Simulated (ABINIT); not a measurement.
LaAlH6 (R-3m), treated twice.

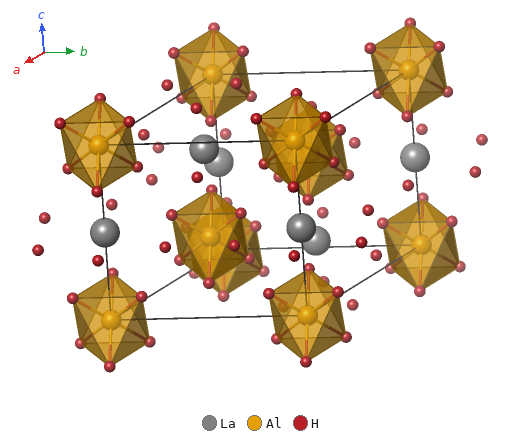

The structure (lanthanum grey, aluminium orange, hydrogen red). Some periodic images of atoms are drawn too.

```
La Al H
1.0
     3.25800    1.88101    2.09713
    -3.25800    1.88101    2.09713
     0.00000   -3.76201    2.09713
La Al H
1 1 6
Direct
  0.50000 0.50000 0.50000
  0.00000 0.00000 0.00000
  0.93995 0.29182 0.29182
  0.29182 0.93995 0.29182
  0.29182 0.29182 0.93995
  0.06005 0.70818 0.70818
  0.70818 0.06005 0.70818
  0.70818 0.70818 0.06005
```

The cell and positions are those that the Materials Project relaxed with its own functionals (PBE, PBE+U or r2SCAN), kept fixed. Spin-orbit coupling is left out unless a run names it.

The first (ABINIT, G0W0 on PBEsol, norm-conserving files, 2×2×2 mesh, 61 bands, screening to 106.1 eV, Godby-Needs plasmon pole) moved the gap on the mesh from 2.30 eV to 3.30 eV.

**Question.** What gap does the second give (ABINIT, evGW on PBEsol, norm-conserving files, 2×2×2 mesh, 61 bands, screening to 106.1 eV, Godby-Needs plasmon pole, carried to self-consistency)?

3.73 eV, that is +0.42 eV from the first. Updating W too weakens the screening and widens the gap further.

The 2×2×2 mesh is coarse for this cell, which bears on the long-range parts of exchange and screening.

In the updated screening the q = 0 part is built from Kohn-Sham bands under a rigid shift, the other q from the quasiparticle levels.

Wall times in the study that this comes from, which may hold more runs than are used here (ABINIT, PBEsol, LaAlH6, 8 atoms, cutoff 50 Ha), all on 4 MPI ranks of Intel Xeon Platinum 8223CL at 3.00GHz (Skylake/Cascade Lake), shared host:

| run | k-mesh | bands | screening cutoff | frequencies | runs | wall time |
| --- | --- | --- | --- | --- | --- | --- |
| SCF | 6×6×6 | – | – | – | 1 | 2.4 min |
| states at fixed density | 2×2×2 | 67 | – | – | 1 | 27 s |
| screening | 2×2×2 | 61 | 3.9 Ha | plasmon pole | 1 | 11 s |
| G0W0 self-energy | 2×2×2 | 61 | 3.9 Ha | plasmon pole | 1 | 8.2 s |
| screening, one cycle | 2×2×2 | 61 | 3.9 Ha | plasmon pole | 6 | 6.1 to 9.4 s each |
| evGW self-energy, one cycle | 2×2×2 | 61 | 3.9 Ha | plasmon pole | 3 | 23 to 29 s each |

Each time is that of one step. Some steps read the files of earlier runs, which need not all be listed here.

[Paths, hosts, dates, memory and timing lines, banners, echoed tables and standing remarks are left out of the program output.]

[Logs are printed without paths, hosts, clocks, repeated set-up lines and the standing remarks that a program may print on its own settings, such as how far it seeks lower states.]

[Runs of the session that timed out or met a known fault of the program may be left out.]

[Hosts, paths, dates, database ids (printed as entryN), source tags and the programs' standing remarks are cut or masked in the printed files.]

[G0W0 gaps are taken among the corrected bands and points alone; a level outside them can change the order at an edge.]

[Where the unnamed code stands beside ABINIT at settings called matched, ABINIT's density can come from a denser mesh and the files from another edition; pairs whose starting gaps differed by over 0.03 eV were left out, so agreement reads better than it is.]
